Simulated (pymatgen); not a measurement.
# What a change of the lattice constants does to the lines of BaFe₂S₄

BaFe₂S₄, tetragonal, space group I4 (No. 79); a = 7.706 Å and c = 5.056 Å (computed by DFT). Kinematic patterns for Cu Kα₁ radiation (1.5406 Å), computed for this cell and for copies with all axes scaled by +1.0 % and +2.0 %.

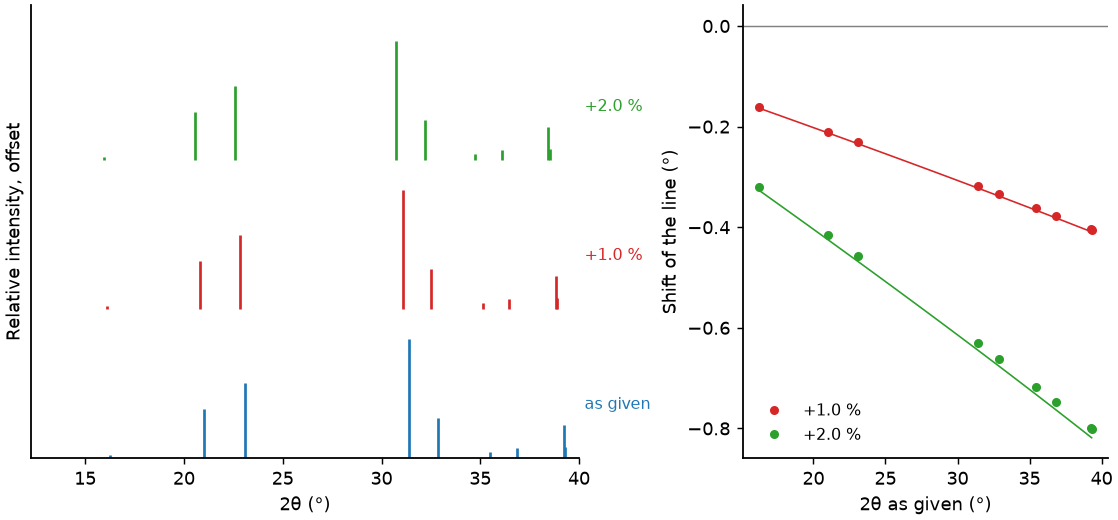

When every axis grows by 2.0 %, (110) at 16.25° moves by −0.32° and (301) at 39.31° by −0.80°. Differentiating Bragg's law gives Δ(2θ) = −2 tan θ · Δd/d (the curves on the right), so the same strain shifts lines at high angles most. That's why lattice constants are best taken from them. Whether BaFe₂S₄ takes this structure at room conditions isn't tested here.

What the underlying runs cost (pymatgen, X-ray powder pattern, BaFe2S4): 3 runs, 1 to 1.1 s each, on 1 thread of AMD EPYC 9R45 (Zen 5), shared host.
